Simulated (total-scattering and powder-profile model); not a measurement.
# Thermal motion in the pair distribution function of CsFe₂Se₃

CsFe₂Se₃ (space group Cmcm, No. 63), a = 9.629 Å, b = 12.278 Å and c = 6.086 Å (computed by DFT). G(r) was computed for neutrons from the same positions with three strengths of thermal motion, and cut at Q = 30 Å⁻¹.

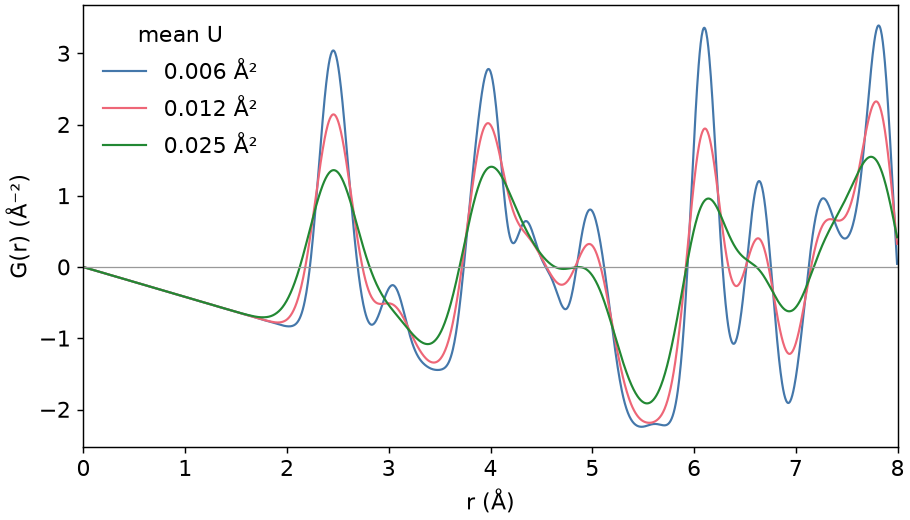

The highest peak shown, at 7.81 Å, sinks from 3.4 to 1.5 Å⁻² as the mean square displacement of the atoms (along one direction) goes from 0.006 to 0.025 Å². A pair's distance spreads by the displacements of both atoms, so its peak has the variance Uᵢ + Uⱼ; the number of pairs, and with it the area, stays. In this model the atoms move independently. Real neighbours move partly together, which keeps the first peaks sharper. The run says nothing on whether this crystal structure is the stable one.
